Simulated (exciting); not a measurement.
# KI: the I L₃ edge from the Bethe–Salpeter equation

Aim: the I L₃ absorption edge of KI with the electron–hole interaction treated explicitly, and what each term of the kernel does.

Main program and level: exciting sodium; X-ray absorption, core-level Bethe-Salpeter equation, exchange and statically screened direct term, Tamm-Dancoff, all-electron LAPW+lo PBE.

**1. The starting structure**

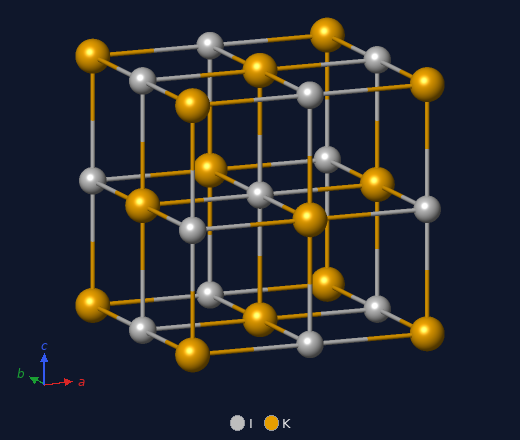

Start, viewed slightly off an axis; iodine light grey, potassium orange. This picture shows the conventional cell, with its axes. Some periodic images of atoms are drawn too.

As a file:

```cif
data_structure
_symmetry_space_group_name_H-M 'P 1'
_symmetry_Int_Tables_number 1
_cell_length_a 4.9961
_cell_length_b 4.9961
_cell_length_c 4.9961
_cell_angle_alpha 60.000
_cell_angle_beta 60.000
_cell_angle_gamma 60.000
_cell_volume 88.18
loop_
_atom_site_label
_atom_site_type_symbol
_atom_site_fract_x
_atom_site_fract_y
_atom_site_fract_z
_atom_site_occupancy
I1 I 0.50000 0.50000 0.50000 1
K2 K 0.00000 0.00000 0.00000 1
```

Differences between curves are given as r.m.s. difference over r.m.s. height.

**2. The self-consistent potential**

The species files are the program's own, with muffin-tin radii set in the input.

File input.xml:

```
<input>
  <title>KI</title>
  <structure speciespath="." autormt="false" epslat="1.0e-5">
    <crystal>
      <basevect>0.0000000000 6.6759772087 6.6759772087</basevect>
      <basevect>6.6759772087 0.0000000000 6.6759772087</basevect>
      <basevect>6.6759772087 6.6759772087 0.0000000000</basevect>
    </crystal>
    <species speciesfile="I.xml" rmt="2.300">
      <atom coord="0.5000000000 0.5000000000 0.5000000000"/>
    </species>
    <species speciesfile="K.xml" rmt="2.464">
      <atom coord="0.0000000000 0.0000000000 0.0000000000"/>
    </species>
  </structure>
  <groundstate do="fromscratch" xctype="GGA_PBE" ngridk="3 3 3" rgkmax="7" gmaxvr="14" nempty="8" swidth="0.001" maxscl="100" epsengy="1e-5"/>
</input>
```

Command:

```bash
> OMP_NUM_THREADS=1 mpirun -n 2 exciting
```

Numbers of over 12 decimals in the logs are rounded to 6 here.

The program printed:

```text
EXCITING SODIUM started
********************************************************************************
* Ground-state run starting from atomic densities                              *
********************************************************************************
+ Starting initialization                                                      +
[... lattice and species ...]
 Spin treatment                             :    spin-unpolarised
 Number of Bravais lattice symmetries       :      48
[...]
+ Self-consistent loop stopped                                                 +
 STATE.OUT is written
********************************************************************************
* Groundstate module stopped                                                   *
********************************************************************************
 Total time spent (seconds)                 :        22.15
- CAUTION! Warnings have been written in file WARNING.OUT !                    -
| EXCITING SODIUM stopped                                                      =
[key lines of the parts left out:]
Total energy                               :     -7721.30072340
Fermi energy                               :         0.07558972
```

Run time: 24 s. Hardware: 2 MPI ranks of Intel Xeon at 2.70GHz, shared host.

The warnings file holds hints only, no warning.

The mesh shows a gap of 3.99 eV. Core levels (Dirac, from the valence top):

```
atom  level  energy (eV)
   I  2s1/2      -5083.4
   I  2p1/2      -4768.8
   I  2p3/2      -4470.1
   I  3s1/2      -1020.0
   I  3p1/2       -890.0
   I  3p3/2       -833.8
   I  3d3/2       -604.8
   I  3d5/2       -593.0
   I  4s1/2       -172.9
   I  4p1/2       -127.5
   I  4p3/2       -116.6
```

**3. A richer basis for the empty states**

Each species file gets more local orbitals, built from u and its energy derivative at 0.15 Ha and u at 0.9 Ha.

input.xml is that of step 2.

File SPECIES.xml, added lines:

```
<lo l="L">  <!-- L = 0, 1, 2 -->
  <wf matchingOrder="0" trialEnergy="0.1500" searchE="false"/>
  <wf matchingOrder="1" trialEnergy="0.1500" searchE="false"/>
  <wf matchingOrder="0" trialEnergy="0.9000" searchE="false"/>
</lo>
```

Command:

```bash
> OMP_NUM_THREADS=1 mpirun -n 2 exciting
```

The program printed:

```text
EXCITING SODIUM started
********************************************************************************
* Ground-state run starting from atomic densities                              *
********************************************************************************
+ Starting initialization                                                      +
[... lattice and species ...]
 Spin treatment                             :    spin-unpolarised
 Number of Bravais lattice symmetries       :      48
[...]
+ Self-consistent loop stopped                                                 +
 STATE.OUT is written
********************************************************************************
* Groundstate module stopped                                                   *
********************************************************************************
 Total time spent (seconds)                 :        22.67
- CAUTION! Warnings have been written in file WARNING.OUT !                    -
| EXCITING SODIUM stopped                                                      =
[key lines of the parts left out:]
Total energy                               :     -7721.30099738
Fermi energy                               :         0.07572655
```

Elapsed: 24 s, on 2 MPI ranks.

Against the first ground state the total energy moves by -4 meV an atom and the gap by -0.01 eV.

**4. Screening, kernels and BSE for I atom 1**

The absorber has 6 K at 3.53 Å (octahedral, site symmetry m-3m).

Edit input.xml of step 3 so:

```diff
@@ -15,3 +15,19 @@
   </structure>
-  <groundstate do="fromscratch" xctype="GGA_PBE" ngridk="3 3 3" rgkmax="7" gmaxvr="14" nempty="8" swidth="0.001" maxscl="100" epsengy="1e-5"/>
+  <groundstate do="skip" xctype="GGA_PBE" ngridk="3 3 3" rgkmax="7" gmaxvr="14" nempty="8" swidth="0.001" maxscl="100" epsengy="1e-5"/>
+  <xs xstype="BSE" ngridk="3 3 3" ngridq="3 3 3" vkloff="0.097 0.273 0.493" rgkmax="7" nempty="40" gqmax="3" lmaxapwwf="5" lmaxemat="3" broad="0.05659" tevout="true">
+    <energywindow intv="163.977 165.594" points="439"/>
+    <screening screentype="full" nempty="64"/>
+    <BSE xas="true" xasspecies="1" xasatom="1" xasedge="L3" bsetype="singlet" nstlxas="1 36"/>
+    <qpointset>
+      <qpoint>0 0 0</qpoint>
+    </qpointset>
+    <plan>
+      <doonly task="xsgeneigvec"/>
+      <doonly task="writepmatxs"/>
+      <doonly task="scrgeneigvec"/>
+      <doonly task="scrwritepmat"/>
+      <doonly task="screen"/>
+      <doonly task="scrcoulint"/>
+    </plan>
+  </xs>
 </input>
```

File input.xml for the exchange start (cutoff and plan only):

```
  gqmax="2"
  <plan>
    <doonly task="exccoulint"/>
  </plan>
```

File input.xml for the last start (plan only):

```
  <plan>
    <doonly task="bse"/>
  </plan>
```

Command:

```bash
> OMP_NUM_THREADS=1 mpirun -n 2 exciting
> OMP_NUM_THREADS=1 mpirun -n 2 exciting
> OMP_NUM_THREADS=2 exciting
```

The program printed:

```text
| EXCITING SODIUM started for task xsgeneigvec ( 301)                          =
One-shot GS runs for BSE calculations
One-shot GS runs for k+qmt/2 grids
Info(xsgeneigvec): Generating eigenvectors for Q-point      1
Info(xsgeneigvec): Generation of eigenvectors finished
| EXCITING SODIUM started for task writepmatxs ( 320)                          =
Info(writepmatxs): Momentum matrix elements finished
| EXCITING SODIUM started for task scrgeneigvec ( 401)                         =
One-shot GS runs for BSE calculations
One-shot GS runs for k+qmt/2 grids
[...]
Info(setup_bse_block): Setting up RR part of hamiltonian
Info(setup_bse_block): Singlet spin state
Info(bse): Diagonalizing RR Hamiltonian (TDA)
Info(bse): Invoking Lapack routine ZHEEVR
      3888 eigen solutions found in the interval:
         i1=       1 i2=    3888
Info(bse): Writing excition energies and oscillator strengths to text file.
Info(makespectrum_dist): Making spectrum using formula for coupling with time reversed AR basis.
Info(makespectrum_dist): Using formalism for vanishing momentum transfer.
Info(writederived): Writing quantities derived from the macroscopic dielectric function.
Info(bselauncher): Spectrum finished for iqmt=  1
Info(bselauncher): All done for BSE type singlet
```

Run time: 19 min. Hardware: 2 MPI ranks.

Wall time by task: xsgeneigvec 5.6 s, writepmatxs 8.1 s, scrgeneigvec 3.5 s, scrwritepmat 3.6 s, screen 45 s, scrcoulint 3.9 min, exccoulint 13 min, bse 1.8 min.

The I L₃ spectrum of I atom 1 (energy from the Kohn–Sham onset, core level to the lowest empty state found on the meshes used, 4474.03 eV; the ground-state mesh sets it, and the shifted mesh has its lowest transition 0.49 eV above it; Im ε scaled to the maximum of the singlet run; cut below the end of the band set):

```
E (eV)  Im ε
 -11.0  0.04
 -10.0  0.04
  -9.0  0.05
  -8.0  0.06
  -7.0  0.07
  -6.0  0.09
  -5.0  0.11
  -4.0  0.16
  -3.0  0.23
  -2.0  0.38
  -1.0  0.64
   0.0  0.89
   1.0  0.89
   2.0  0.80
   3.0  0.75
   4.0  0.82
   5.0  0.95
   6.0  1.00
   7.0  0.93
   8.0  0.85
   9.0  0.86
  10.0  0.82
  11.0  0.75
  12.0  0.74
  13.0  0.75
  14.0  0.70
  15.0  0.66
  16.0  0.71
  17.0  0.76
  18.0  0.71
  19.0  0.63
  20.0  0.55
```

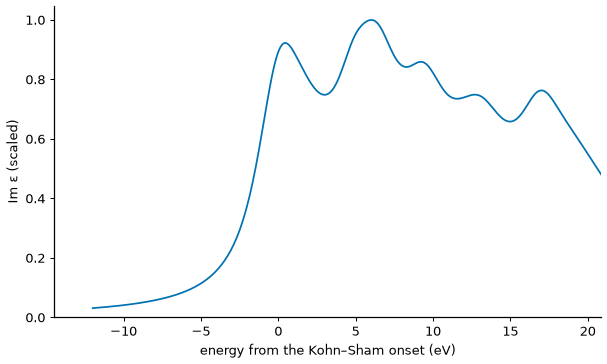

The I L₃ edge of I atom 1.

Maxima (height): 0.4 eV (0.92), 6.1 eV (1.00), 9.3 eV (0.86), 12.7 eV (0.75) and 17.0 eV (0.76).

The Hamiltonian has 3888 rows. The lowest groups of eigenvalues and the brightest ones, on the scale above (the program counts from the shifted mesh's onset, 0.49 eV higher). Core spinors bring spin-forbidden partners, so dark means forbidden by spin or by symmetry, and the shifted mesh splits states that symmetry would keep together:

```
energy (eV)  states within 10 meV  relative strength
     -1.084                     4               0.32
     -0.348                     4               0.63
     -0.250                     8               0.82
     -0.230                     4               0.73
      0.105                     4               0.12
      0.185                     4               0.28
      0.389                     4               1.00
      0.417                     4               0.52
      6.344                     4               0.50
      9.323                     8               0.58
```

**5. Independent particles**

Edit input.xml of step 4 so:

```diff
@@ -19,3 +19,3 @@
     <screening screentype="full" nempty="64"/>
-    <BSE xas="true" xasspecies="1" xasatom="1" xasedge="L3" bsetype="singlet" nstlxas="1 36"/>
+    <BSE xas="true" xasspecies="1" xasatom="1" xasedge="L3" bsetype="IP" nstlxas="1 36"/>
     <qpointset>
@@ -24,8 +24,3 @@
     <plan>
-      <doonly task="xsgeneigvec"/>
-      <doonly task="writepmatxs"/>
-      <doonly task="scrgeneigvec"/>
-      <doonly task="scrwritepmat"/>
-      <doonly task="screen"/>
-      <doonly task="scrcoulint"/>
+      <doonly task="bse"/>
     </plan>
```

Command:

```bash
> OMP_NUM_THREADS=2 exciting
```

The program printed:

```text
| EXCITING SODIUM started for task bse ( 445)                                  =
Info(bselauncher): Init time:    1.262448
Info(bselauncher): Setting up and diagonalizing BSE Hamiltonian.
Info(bselauncher): Using momentum transfer vectors from list :   1 to  1
Info(bselauncher): Distributing qmt-points over   1 processes.
Info(bselauncher): BSE type: IP
Info(bselauncher): Momentum transfer list index: iqmt=  1
Info(bselauncher): Momentum transfer: vqmtl=   0.000   0.000   0.000
Info(bse): Inspecting occupations...
Info(setranges_modxs): Number of non-reduced k-points:       27
[...]
highest unoccupied state:  49
  Opening gap with a scissor of:      0.000/H      0.000/eV
Info(select_transitions): Number of participating transitions:    3888
Info(bse): Selecting transitions...
Info(bse):bsegap (eV):  4474.517996
Info(bse): IP requested, nothing much to do
Info(bse): Writing excition energies and oscillator strengths to text file.
Info(makespectrum_dist): Making spectrum using formula for coupling with time reversed AR basis.
Info(makespectrum_dist): Using formalism for vanishing momentum transfer.
Info(writederived): Writing quantities derived from the macroscopic dielectric function.
Info(bselauncher): Spectrum finished for iqmt=  1
Info(bselauncher): All done for BSE type IP
```

It took 3 s on 2 threads.

Maxima (height): 4.3 eV (0.57), 8.7 eV (0.94), 11.3 eV (0.90), 14.4 eV (0.89) and 19.3 eV (1.00). The spectrum differs from the singlet run by 43 % r.m.s. Moving the earlier curve by +4.1 eV leaves 21 %. The highest maximum lies at 19.3 eV (1.00), against 6.1 eV (1.00).

**6. Exchange alone**

Edit input.xml of step 5 so:

```diff
@@ -19,3 +19,3 @@
     <screening screentype="full" nempty="64"/>
-    <BSE xas="true" xasspecies="1" xasatom="1" xasedge="L3" bsetype="IP" nstlxas="1 36"/>
+    <BSE xas="true" xasspecies="1" xasatom="1" xasedge="L3" bsetype="RPA" nstlxas="1 36"/>
     <qpointset>
```

Command:

```bash
> OMP_NUM_THREADS=2 exciting
```

The program printed:

```text
| EXCITING SODIUM started for task bse ( 445)                                  =
Info(bselauncher): Init time:    1.122321
Info(bselauncher): Setting up and diagonalizing BSE Hamiltonian.
Info(bselauncher): Using momentum transfer vectors from list :   1 to  1
Info(bselauncher): Distributing qmt-points over   1 processes.
Info(bselauncher): BSE type: RPA
Info(bselauncher): Momentum transfer list index: iqmt=  1
Info(bselauncher): Momentum transfer: vqmtl=   0.000   0.000   0.000
Info(bse): Inspecting occupations...
Info(setranges_modxs): Number of non-reduced k-points:       27
[...]
Info(setup_bse_block): Setting up RR part of hamiltonian
Info(setup_bse_block): Using RPA approximation
Info(bse): Diagonalizing RR Hamiltonian (TDA)
Info(bse): Invoking Lapack routine ZHEEVR
      3888 eigen solutions found in the interval:
         i1=       1 i2=    3888
Info(bse): Writing excition energies and oscillator strengths to text file.
Info(makespectrum_dist): Making spectrum using formula for coupling with time reversed AR basis.
Info(makespectrum_dist): Using formalism for vanishing momentum transfer.
Info(writederived): Writing quantities derived from the macroscopic dielectric function.
Info(bselauncher): Spectrum finished for iqmt=  1
Info(bselauncher): All done for BSE type RPA
```

Run time: 1.8 min. Hardware: 2 threads.

Maxima (height): 4.3 eV (0.57), 8.7 eV (0.94), 11.3 eV (0.90), 14.4 eV (0.89) and 19.3 eV (1.00). The spectrum is that of the independent-particle run within 1 %.

**7. A changed run**

In this try the input is made faulty on purpose, to show what that does.

Edit input.xml of step 6 so:

```diff
@@ -18,4 +18,4 @@
     <energywindow intv="163.977 165.594" points="439"/>
-    <screening screentype="full" nempty="64"/>
-    <BSE xas="true" xasspecies="1" xasatom="1" xasedge="L3" bsetype="RPA" nstlxas="1 36"/>
+    <screening screentype="full" nempty="3"/>
+    <BSE xas="true" xasspecies="1" xasatom="1" xasedge="L3" bsetype="singlet" nstlxas="1 36"/>
     <qpointset>
@@ -24,3 +24,6 @@
     <plan>
-      <doonly task="bse"/>
+      <doonly task="scrgeneigvec"/>
+      <doonly task="scrwritepmat"/>
+      <doonly task="screen"/>
+      <doonly task="scrcoulint"/>
     </plan>
```

File input.xml for the last start (plan only):

```
  <plan>
    <doonly task="bse"/>
  </plan>
```

Command:

```bash
> OMP_NUM_THREADS=1 mpirun -n 2 exciting
> OMP_NUM_THREADS=2 exciting
```

The program printed:

```text
| EXCITING SODIUM started for task scrgeneigvec ( 401)                         =
One-shot GS runs for BSE calculations
One-shot GS runs for k+qmt/2 grids
Info(xsgeneigvec): Generating eigenvectors for Q-point      1
Using screening GS parameters.
Info(xsgeneigvec): Generation of eigenvectors finished
| EXCITING SODIUM started for task scrwritepmat ( 420)                         =
Info(writepmatxs): Momentum matrix elements finished
Info(scrwritepmat): Momentum matrix elements for screening finished
| EXCITING SODIUM started for task screen ( 430)                               =
[...]
Info(setup_bse_block): Setting up RR part of hamiltonian
Info(setup_bse_block): Singlet spin state
Info(bse): Diagonalizing RR Hamiltonian (TDA)
Info(bse): Invoking Lapack routine ZHEEVR
      3888 eigen solutions found in the interval:
         i1=       1 i2=    3888
Info(bse): Writing excition energies and oscillator strengths to text file.
Info(makespectrum_dist): Making spectrum using formula for coupling with time reversed AR basis.
Info(makespectrum_dist): Using formalism for vanishing momentum transfer.
Info(writederived): Writing quantities derived from the macroscopic dielectric function.
Info(bselauncher): Spectrum finished for iqmt=  1
Info(bselauncher): All done for BSE type singlet
```

The job ended after 6 min (2 MPI ranks).

Wall time by task: scrgeneigvec 7 s, scrwritepmat 3.7 s, screen 17 s, scrcoulint 3.4 min, bse 2 min.

The input has a fault: far too few empty states in the screening. The spectrum differs from the singlet run by 17 % r.m.s. The highest maximum lies at -0.2 eV (1.15), against 6.1 eV (1.00). The first bright state moves from -1.08 to -1.59 eV. Too few states underscreen, so the attraction is too strong.

```
E (eV)  first run  this run
 -11.0       0.04      0.04
 -10.0       0.04      0.05
  -9.0       0.05      0.06
  -8.0       0.06      0.07
  -7.0       0.07      0.09
  -6.0       0.09      0.12
  -5.0       0.11      0.16
  -4.0       0.16      0.23
  -3.0       0.23      0.35
  -2.0       0.38      0.61
  -1.0       0.64      0.99
   0.0       0.89      1.15
   1.0       0.89      0.98
   2.0       0.80      0.86
   3.0       0.75      0.85
   4.0       0.82      0.95
   5.0       0.95      1.01
   6.0       1.00      0.96
   7.0       0.93      0.87
   8.0       0.85      0.81
   9.0       0.86      0.80
  10.0       0.82      0.73
  11.0       0.75      0.67
  12.0       0.74      0.67
  13.0       0.75      0.66
  14.0       0.70      0.61
  15.0       0.66      0.59
  16.0       0.71      0.65
  17.0       0.76      0.65
  18.0       0.71      0.58
  19.0       0.63      0.51
  20.0       0.55      0.44
```

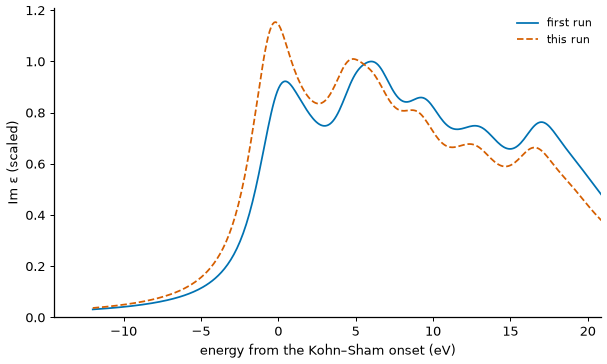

This run beside the first singlet run.

[end of part 1 of 2]

[Banner, clock and machine lines of the logs are left out without a mark of their own.]

[Logs are printed without paths, hosts, clocks, repeated set-up lines and the standing remarks that a program may print on its own settings, such as how far it seeks lower states.]

[Hosts, paths, dates, database ids (printed as entryN), source tags and the programs' standing remarks are cut or masked in the printed files.]
